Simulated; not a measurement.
# CoSi2: exchanged sites, part 2 of 3

This session takes CoSi2 and sets out to exchange atoms between two sublattices and find what the disorder costs.

DFT PBE, scalar-relativistic, plane waves, PAW.

## 5. The output, continued: Co and Si exchanged on 1 pairs of sites drawn at random in a supercell of the crystal

The COD entry's cell or inner coordinates are ideal or old and differ from later refinements, so a difference from it is no clean test against experiment.

The log, continued:

```text
relax step   6: F+E_penalty+E_count = -51190.79828137 eV  Δ(F+E_penalty+E_count) = -3.214e-3 eV  max|allowed force component| = 2.074e-2 eV/Å  Δτ_max = 0.0000 Å  P = -0.043 GPa  Ω = 314.459 Å³  stress off target by 1.34e-1 GPa  SCF on the basis re-selected at this cell (its energy is not comparable with the rows above)  (10 SCF iters)
basis re-selected at this cell: Δ(F+E_penalty+E_count) = -3.214e-3 eV, ΔP = +0.019 GPa vs the last step (what re-selecting the basis moved, of the pressure what is left beyond the Pulay correction that the steps carried, after the strain that the cell walked since its last selection, with what the two solves' SCF thresholds leave and, on support functions, any second-order correction that the steps lacked; it is no measure of the basis error at this ecutwfc). This SCF's stress stands 1.34e-1 GPa from its target on what of the cell is left free (relax.cell.stress_tol is 3.00e-1 GPa) and its largest allowed force component is 2.07e-2 eV/Å (relax.f_tol is 4.00e-2 eV/Å): within both
SCF converged after 10 iterations
Magnetization: 1.2898 μB (100.6449 up, 99.3551 down)
Absolute magnetization: 1.6865 μB (∫|ρ↑−ρ↓|, with the PAW one-centre terms)
Spin contamination: 0.1656 ħ² per cell (⟨S²⟩ above its minimum at these occupations)
Per-site moments (μB) at R_I (Å): [(0.12597849686146476, 0.9342753995130321), (0.11081552978540755, 0.933825606467154), (-0.005748406114009363, 0.9159746299696327), (0.00795479564204063, 0.9453160059847321), (0.11209445249301306, 0.9340082618136014), (-0.007778528165799142, 0.9514342747475237), (0.00803286950217952, 0.9453753895682129), (0.004738965827505643, 0.9501073622765279), (0.0006107386509254932, 0.9515652209617048), (-0.0005074707868327745, 0.951935358063728), (0.0007443607557328061, 0.9406777278031052), (0.002591941507266688, 0.9542910029136644), (0.9442709678501207, 0.9159746299696327), (0.0005991564993440367, 0.9514342747475237), (-0.003687424672434556, 0.9444089404265232), (0.0007642870263263184, 0.9403818635606337), (0.00045426319853433784, 0.9396179405445054), (0.0015736340766250771, 0.9342753995130321), (-0.0014908238911512859, 0.9544657987957111), (-0.007324109521324616, 0.933825606467154), (0.0006600057815885539, 0.95717369926294), (0.00043305960250884963, 0.9393926240813535), (-0.0011925327664831704, 0.951498026279513), (-0.0015315651568424782, 0.9543731588684633)]
Free energy (F): -51190.798281 eV
Harris-Foulkes:  -51190.798281 eV  (|F-HF|=3.43e-9)
Internal energy: -51190.757448 eV  (E = F + TS)
E sigma→0 (E₀):  -51190.777865 eV
Entropy (-TS):   -0.040833 eV (-1.701 meV/atom)
Fermi energy:    12.636827 eV
--- Per-component energies (eV) ---
  E_band       = -2335.938709
  E_kinetic    = 4364.218788
  E_local      = -34069.008774  (includes V_loc(G=0)·N_el)
  E_nonlocal   = 4017.486793
  E_hartree    = 14875.551033
  E_xc         = -2187.858633
  E_vxc        = -2434.990209  (∫ρ·V_xc dr)
  E_paw        = -20330.236143  (= ΣΔE_a)
  E_vpaw       = -3964.754699  (= ΣTr[D̂ρ^β])
  E_aug_tail   = 0.000808  (compensation charges beyond the density's cutoff)
  E_ewald      = -17860.911320
  E_smearing   = -0.040833  (= −TS)
  E_closure    = 0.000000  (closes the sum)
  Σ components = -51190.798281   (vs F -51190.798281, Δ=0.00e0)
--- Forces (eV/Å), atoms counted from 1 ---
  atom   1  Co     0.01076597     0.00662365     0.00889392
  atom   2  Co     0.00381151     0.00793315    -0.00809521
  atom   3  Si     0.00915025    -0.01617475     0.00823742
  atom   4  Co     0.00456062    -0.01887139    -0.00371747
  atom   5  Co    -0.00596523     0.01318504     0.00269903
  atom   6  Co    -0.00636878     0.00853829    -0.00370072
  atom   7  Co    -0.00320059    -0.01544659     0.00379368
  atom   8  Co     0.00451005    -0.00686622    -0.00112665
  atom   9  Si     0.01287634     0.00085981     0.00963727
  atom  10  Si     0.01262373     0.00326502     0.00796601
  atom  11  Si     0.00145639     0.00871542     0.00284443
  atom  12  Si     0.00611320     0.00395280    -0.00180594
  atom  13  Co    -0.00804394     0.00288825    -0.00444329
  atom  14  Si     0.00517093     0.00073596     0.01308086
  atom  15  Si    -0.00767258    -0.00412032    -0.00408646
  atom  16  Si    -0.00008803     0.01272803    -0.00129584
  atom  17  Si    -0.00170409    -0.00159304    -0.00199786
  atom  18  Si     0.00192700    -0.02074254     0.00028906
  atom  19  Si    -0.00667986     0.00454482    -0.00257642
  atom  20  Si    -0.00090358     0.00031064    -0.00270386
  atom  21  Si    -0.00793609     0.00287410    -0.00665022
  atom  22  Si    -0.00274523    -0.00025588    -0.00415715
  atom  23  Si    -0.01031313    -0.00250522    -0.00695442
  atom  24  Si    -0.01134097     0.00942067    -0.00412863
  max |Σ_I F_I| component: 3.89e-6 eV/Å
--- Stress (GPa, compression-positive) ---
       -0.051259      -0.006538       0.096840
       -0.006538      -0.065442      -0.029961
        0.096840      -0.029960      -0.013179
  P = ⅓ Tr σ = -0.0433 GPa (-0.433 kbar)
--- Band table (eV; the first three rows and the last of 8) ---
  k-point 0 ↑: bands = ["-82.6594", "-82.3256", "-82.3233", "-82.3066", "-82.2545", "-82.2204", "-82.2196", "-82.1712", "-46.0390", "-45.9952", "-45.8557", "-45.6584", "-45.6569", "-45.6352", "-45.6328", "-45.6300", "-45.6233", "-45.6078", "-45.6061", "-45.6023", "-45.5885", "-45.5850", "-45.5798", "-45.5790", "-45.5464", "-45.5456", "-45.5022", "-45.4954", "-45.4848", "-45.4801", "-45.4742", "-45.4716", "-0.3852", "1.3131", "2.0773", "2.6048", "2.7411", "2.8984", "3.0512", "3.3867", "3.5442", "3.8744", "4.2574", "4.8970", "5.3896", "5.6255", "5.7172", "6.2491", "6.2601", "7.0999", "7.8818", "8.1487", "8.2811", "8.4608", "8.5328", "8.6292", "8.6312", "8.6907", "8.7881", "8.7995", "8.9661", "9.0235", "9.0751", "9.0936", "9.2327", "9.2528", "9.5554", "9.6196", "9.7884", "9.8745", "9.9953", "10.1952", "10.3169", "10.4357", "10.4415", "10.5476", "10.5538", "10.6115", "10.6322", "10.6555", "10.6802", "10.7511", "10.7907", "10.8108", "10.8823", "10.9496", "11.0110", "11.0235", "11.1012", "11.1987", "11.2539", "11.3969", "11.4286", "11.4882", "11.6385", "11.8344", "12.0781", "12.2734", "12.5124", "12.5276", "12.9605", "12.9728", "13.5226", "13.6333", "13.7901", "14.2105", "14.4707", "14.5886", "14.5933", "14.7557", "14.9292", "15.0072", "15.5096", "15.6586", "15.7870", "15.8569", "15.9707", "16.0748", "16.2152", "16.5390", "16.5658", "16.6639", "16.7704", "16.8529", "17.0384", "17.0992", "17.3728", "17.5165", "17.5284", "17.9110", "18.1474", "18.2401", "19.0522", "19.2936", "19.4275", "19.8603"]
  k-point 1 ↑: bands = ["-82.6594", "-82.3256", "-82.3233", "-82.3066", "-82.2545", "-82.2204", "-82.2196", "-82.1712", "-46.0390", "-45.9952", "-45.8557", "-45.6584", "-45.6569", "-45.6351", "-45.6329", "-45.6301", "-45.6233", "-45.6078", "-45.6061", "-45.6023", "-45.5885", "-45.5850", "-45.5797", "-45.5791", "-45.5464", "-45.5457", "-45.5022", "-45.4954", "-45.4848", "-45.4801", "-45.4742", "-45.4716", "0.1832", "0.8110", "1.3687", "1.8501", "2.2751", "3.0887", "3.4061", "3.7624", "4.1636", "4.4582", "4.7999", "4.9557", "5.5917", "5.9475", "6.1272", "6.6508", "6.8471", "6.9982", "7.1876", "7.5126", "7.7857", "7.8832", "8.0159", "8.2379", "8.4003", "8.5167", "8.5547", "8.7637", "8.8421", "8.9313", "9.0733", "9.1826", "9.2874", "9.4850", "9.5420", "9.6504", "9.6774", "9.8769", "9.9952", "10.0797", "10.1418", "10.2159", "10.3496", "10.4046", "10.5022", "10.5176", "10.6026", "10.6749", "10.7159", "10.7373", "10.8125", "10.9020", "10.9717", "11.0088", "11.0890", "11.1790", "11.2027", "11.2867", "11.3662", "11.4813", "11.6292", "11.6911", "11.7703", "11.8445", "11.9962", "12.0674", "12.2531", "12.3628", "12.5668", "12.8858", "13.2808", "13.5591", "13.7346", "14.0968", "14.2448", "14.5406", "14.7471", "14.9537", "15.2025", "15.3319", "15.4320", "15.8623", "15.9977", "16.1371", "16.3855", "16.6282", "16.7651", "16.9116", "17.0672", "17.1440", "17.4619", "17.5285", "17.6122", "17.9647", "18.1922", "18.2303", "18.3463", "18.4477", "18.5433", "18.7113", "18.8881", "19.0462", "19.1986", "19.4708"]
  k-point 2 ↑: bands = ["-82.6594", "-82.3256", "-82.3233", "-82.3066", "-82.2545", "-82.2204", "-82.2196", "-82.1712", "-46.0390", "-45.9952", "-45.8557", "-45.6584", "-45.6569", "-45.6351", "-45.6329", "-45.6301", "-45.6233", "-45.6078", "-45.6061", "-45.6023", "-45.5885", "-45.5850", "-45.5797", "-45.5792", "-45.5464", "-45.5457", "-45.5022", "-45.4954", "-45.4848", "-45.4801", "-45.4742", "-45.4716", "0.1844", "0.8110", "1.3716", "1.8467", "2.2719", "3.0846", "3.4048", "3.7605", "4.1700", "4.4566", "4.8034", "4.9585", "5.5916", "5.9493", "6.1271", "6.6547", "6.8498", "6.9992", "7.1880", "7.5114", "7.7834", "7.8871", "8.0156", "8.2402", "8.3936", "8.5141", "8.5551", "8.7611", "8.8441", "8.9302", "9.0710", "9.1806", "9.2873", "9.4840", "9.5427", "9.6504", "9.6805", "9.8774", "9.9961", "10.0797", "10.1402", "10.2153", "10.3509", "10.4034", "10.5013", "10.5146", "10.6006", "10.6722", "10.7160", "10.7356", "10.8128", "10.9016", "10.9733", "11.0080", "11.0869", "11.1810", "11.2033", "11.2868", "11.3681", "11.4793", "11.6337", "11.6935", "11.7696", "11.8439", "12.0002", "12.0705", "12.2521", "12.3644", "12.5705", "12.8823", "13.2743", "13.5539", "13.7367", "14.0974", "14.2439", "14.5308", "14.7425", "14.9552", "15.2030", "15.3296", "15.4197", "15.8598", "15.9945", "16.1341", "16.3898", "16.6283", "16.7781", "16.9114", "17.0695", "17.1515", "17.4678", "17.5307", "17.6108", "17.9710", "18.1897", "18.2304", "18.3504", "18.4549", "18.5399", "18.7128", "18.8896", "19.0486", "19.2067", "19.4739"]
  k-point 3 ↓: bands = ["-82.2519", "-82.2111", "-82.2102", "-82.1890", "-82.1882", "-82.1795", "-82.1547", "-81.5304", "-45.5935", "-45.5872", "-45.5677", "-45.5668", "-45.5657", "-45.5651", "-45.5401", "-45.5394", "-45.5260", "-45.5073", "-45.5043", "-45.4910", "-45.4862", "-45.4803", "-45.4775", "-45.4766", "-45.4730", "-45.4696", "-45.4670", "-45.4646", "-45.4087", "-44.9044", "-44.8459", "-44.7832", "0.1435", "0.8188", "1.4418", "1.9835", "2.1046", "3.1016", "3.5612", "3.6230", "4.0434", "4.5492", "4.7689", "5.2108", "5.3047", "5.9971", "6.1385", "6.6740", "6.7565", "6.9934", "7.3065", "7.6457", "7.6503", "7.7867", "8.1189", "8.3064", "8.4814", "8.5276", "8.7469", "8.7502", "8.8562", "9.0393", "9.0969", "9.2420", "9.3667", "9.3937", "9.5873", "9.7055", "9.8746", "9.9065", "10.1098", "10.1537", "10.2016", "10.3047", "10.4527", "10.4619", "10.5415", "10.6116", "10.7701", "10.7729", "10.8315", "10.9082", "10.9830", "11.0186", "11.0692", "11.1635", "11.1900", "11.2935", "11.3327", "11.5200", "11.5281", "11.6409", "11.6903", "11.8114", "11.9871", "12.0041", "12.2951", "12.3005", "12.4710", "12.5504", "12.7595", "12.9632", "13.3868", "13.7549", "13.7620", "14.1540", "14.3320", "14.5628", "14.7231", "15.2232", "15.2913", "15.4900", "15.6218", "15.9231", "16.0905", "16.1611", "16.3052", "16.4832", "16.7308", "16.8143", "17.0797", "17.2674", "17.3173", "17.5376", "17.7521", "17.9621", "18.1018", "18.1360", "18.5009", "18.5171", "18.6279", "18.6975", "18.8628", "19.0111", "19.0992", "19.4153"]
--- Relaxed structure (5 steps of the walk, 4 accepted, 1 SCFs on fresh bases) ---
  F+E_penalty+E_count = -51190.79828137 eV   max|allowed force component| = 2.074e-2 eV/Å   (the final SCF, on the basis selected at the relaxed cell)
  cell:  # Å, volume = 314.4593 Å³
    - [5.432484314354676, -0.00982310725556178, 5.427296737199722]
    - [5.386187721803678, 5.4079548152045565, 0.036473485295436925]
    - [0.03485053082803244, 5.4095777696719605, 5.3826230991161275]
  atoms:
    - { symbol: Co, position: [0.0026447888601745517, 0.9999529120099038, 0.49836983089942083] }
    - { symbol: Co, position: [0.9928695939556541, 0.5076956959057808, 0.5020960441933019] }
    - { symbol: Si, position: [0.5016957858028291, 1.0006133835352515, 0.49998940704108574] }
    - { symbol: Co, position: [0.49941054937780427, 0.4990376462733306, 0.4981349972251922] }
    - { symbol: Co, position: [-0.006114309971224252, 1.0029501856889182, 1.0056713914090638] }
    - { symbol: Co, position: [-0.001772022121650649, 0.5016533558818386, 0.0005218826464246694] }
    - { symbol: Co, position: [0.5000334478155257, -0.0016006083812161176, 0.998123896752307] }
    - { symbol: Co, position: [0.49403611172890677, 0.5008098196440267, 1.0012083635824371] }
    - { symbol: Si, position: [0.12392008461035837, 0.12961711962409245, 0.12263966021753545] }
    - { symbol: Si, position: [0.1181800765605823, 0.6258681048577749, 0.125228130645575] }
    - { symbol: Si, position: [0.6313930356203882, 0.13051517716683114, 0.10035066635905815] }
    - { symbol: Si, position: [0.6294152782644269, 0.6206701215562705, 0.12065006858269162] }
    - { symbol: Co, position: [0.14761021206752412, 0.11937729816468418, 0.6178266245595616] }
    - { symbol: Si, position: [0.12348496616515037, 0.624059872836812, 0.6286819496353135] }
    - { symbol: Si, position: [0.6379349829144817, 0.12926208129816041, 0.6283560653329716] }
    - { symbol: Si, position: [0.6306344584568689, 0.6009284567845763, 0.6307005447044546] }
    - { symbol: Si, position: [0.3559730467247171, 0.39499436683069616, 0.37640878898872887] }
    - { symbol: Si, position: [0.3636763433996262, 0.8744245911751418, 0.37342346486157385] }
    - { symbol: Si, position: [0.8807690001543169, 0.37306210157973774, 0.3774159560486569] }
    - { symbol: Si, position: [0.8974320975733806, 0.8718994830304431, 0.3699020712192458] }
    - { symbol: Si, position: [0.36823884806364493, 0.37807185401340204, 0.8775477029724124] }
    - { symbol: Si, position: [0.3568857467103289, 0.8763640814250334, 0.894207275054834] }
    - { symbol: Si, position: [0.8780683376503218, 0.3750350647096099, 0.8739426478025785] }
    - { symbol: Si, position: [0.8813313941158657, 0.8785905281889039, 0.8713052140655784] }
--- Löwdin populations: 24 sites ---
  site symbol       q [e]    m [muB]
     0     Co     16.7092     0.1248
     1     Co     16.7069     0.1109
     2     Si      4.0860     0.0036
     3     Co     16.7112     0.0076
     4     Co     16.7071     0.1122
     5     Co     16.7127    -0.0081
     6     Co     16.7109     0.0077
     7     Co     16.6966     0.0023
     8     Si      3.9527     0.0054
     9     Si      3.9488     0.0005
    10     Si      3.9448     0.0012
    11     Si      3.9889     0.0068
    12     Co     16.5569     0.9624
    13     Si      3.9527     0.0054
    14     Si      3.9393    -0.0086
    15     Si      3.9450     0.0012
    16     Si      3.9936     0.0044
    17     Si      3.9848     0.0062
    18     Si      4.0648    -0.0033
    19     Si      3.8820    -0.0200
    20     Si      3.9489    -0.0004
    21     Si      3.9925     0.0042
    22     Si      4.0495    -0.0035
    23     Si      4.0651    -0.0036
  spilling = 0.013746 (of n_electrons = 200.000000)
```

Wall time 77 s (4 threads of Intel Xeon 6975P-C (Granite Rapids), shared host); peak memory 1.3 GiB.

The steps of the relaxation:

| step | energy from step 1 (eV/cell) | largest force component (eV/Å) | pressure (GPa) | volume (Å³) |
| --- | --- | --- | --- | --- |
| 1 | 0.0000 | 1.3714 | 3.48 | 307.95 |
| 2 | -0.7517 | 0.6838 | 1.29 | 311.34 |
| 3 | -1.0695 | 0.1144 | 0.04 | 314.28 |
| 4x | -1.0227 | 0.3814 | 0.15 | 314.27 |
| 5 | -1.0799 | 0.0208 | -0.06 | 314.46 |
| 6 | -1.0831 | 0.0207 | -0.04 | 314.46 |

Step 1 is the start. Step 6 repeats the geometry before on a plane-wave basis chosen anew for that cell, so the energy can jump there without any move; the table keeps such jumps. 1 step was tried and not accepted (4; marked x where the table lists them).

| input's cell | before | after | change |
| --- | --- | --- | --- |
| a (Å) | 7.580 | 7.679 | +1.3 % |
| b (Å) | 7.580 | 7.633 | +0.7 % |
| c (Å) | 7.580 | 7.631 | +0.7 % |
| α (°) | 60.00 | 59.41 | -0.59° |
| β (°) | 60.00 | 59.95 | -0.05° |
| γ (°) | 60.00 | 59.89 | -0.11° |
| volume (Å³/atom) | 12.83 | 13.10 | +2.1 % |

The atom that moved most is Si11, by 0.17 Å, apart from the change of the cell.

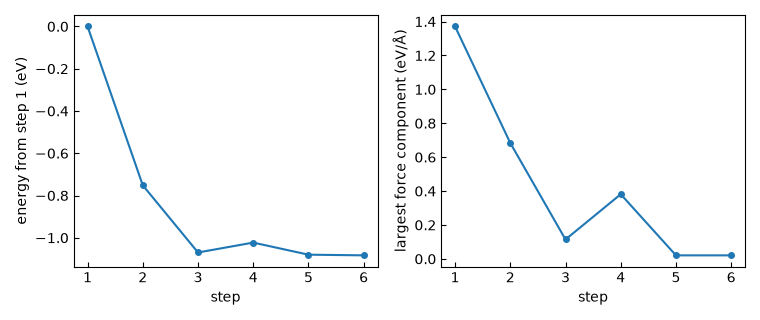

Energy and largest force along the relaxation.

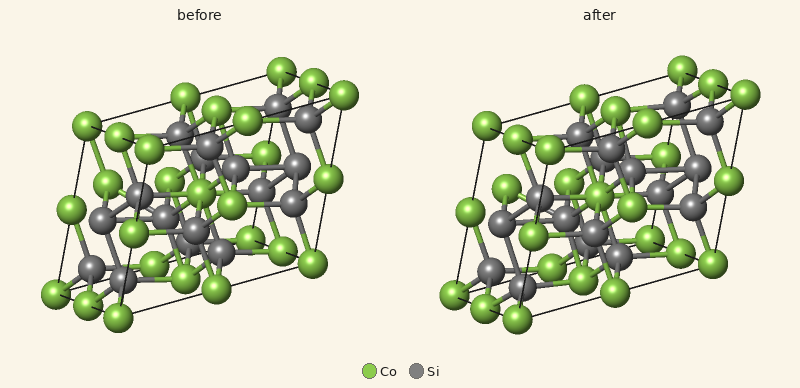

Before and after, at one scale, seen slightly off an axis. One cell is drawn; atoms on the faces stand again on the opposite ones.

[end of part 2 of 3]
